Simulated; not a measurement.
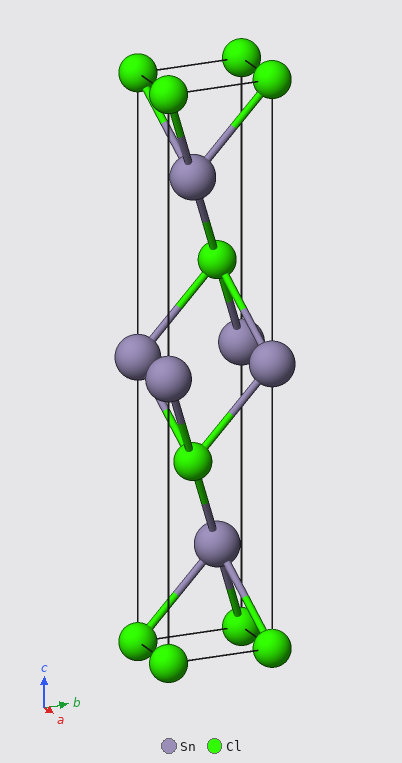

Crystal structure, ball-and-stick style, seen slightly off an axis. The edges of the conventional unit cell are marked. Cell: a = 3.50 Å, b = 3.50 Å, c = 14.33 Å, α = 90.00°, β = 90.00°, γ = 120.00°.

Source of the structure: a structure type filled with these elements by a generator (whether the compound takes this form wasn't checked). Earlier steps of the study may have refined or changed the cell and positions. It went into a calculation with the program.

Q: Notes on the structure:

A: Formula: SnCl. The structure has R-3m (No. 166) symmetry and a rhombohedral (trigonal R) lattice. The cell has 6 atoms, namely 3 Sn, 3 Cl. Coordination numbers (contacts within bonding distance): Sn 6 and Cl 6.

Run with DFT r2SCAN, scalar-relativistic, plane waves, PAW and these settings: a cutoff energy of 500 eV, k-points about 0.12 Å⁻¹ apart, Gaussian smearing of 0.1 eV, no spin polarisation.

Q: Is the electronic structure metallic or gapped?

A: A metal: bands cross the Fermi level.

Q: What are the atomic charges by Bader's partition?

A: Sn +0.71 e; Cl -0.71 e.

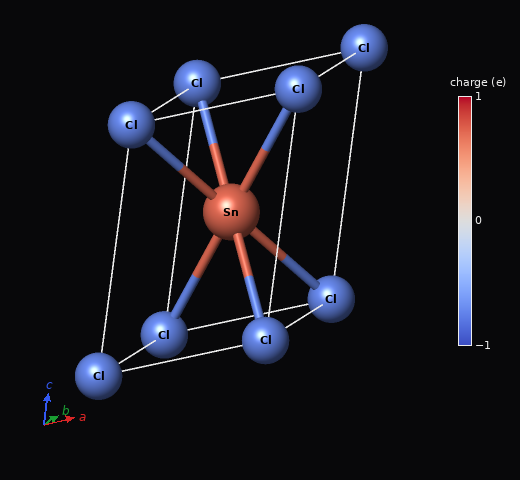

The atoms coloured by those charges. The run's cell of 2 atoms is drawn in a reduced setting, so axes and origin can differ from the first picture.

Q: Can this geometry be taken as optimised?

A: No. All forces vanish to within 0.01 eV/Å. The pressure is -0.9 GPa. The stress isn't hydrostatic: its largest component is 1.4 GPa.

Timing: the r2SCAN single point behind this (2 atoms in its input) took 1.8 min of wall time on one thread of Arm Neoverse V2, with a peak memory of 1.1 GiB. Command: `dft run input.yaml --threads 1 --pin off --max-ram 2560MiB --backend cpu --events-out ev --progress --plain --runs-dir out`. The host was shared, and the program was a development build.
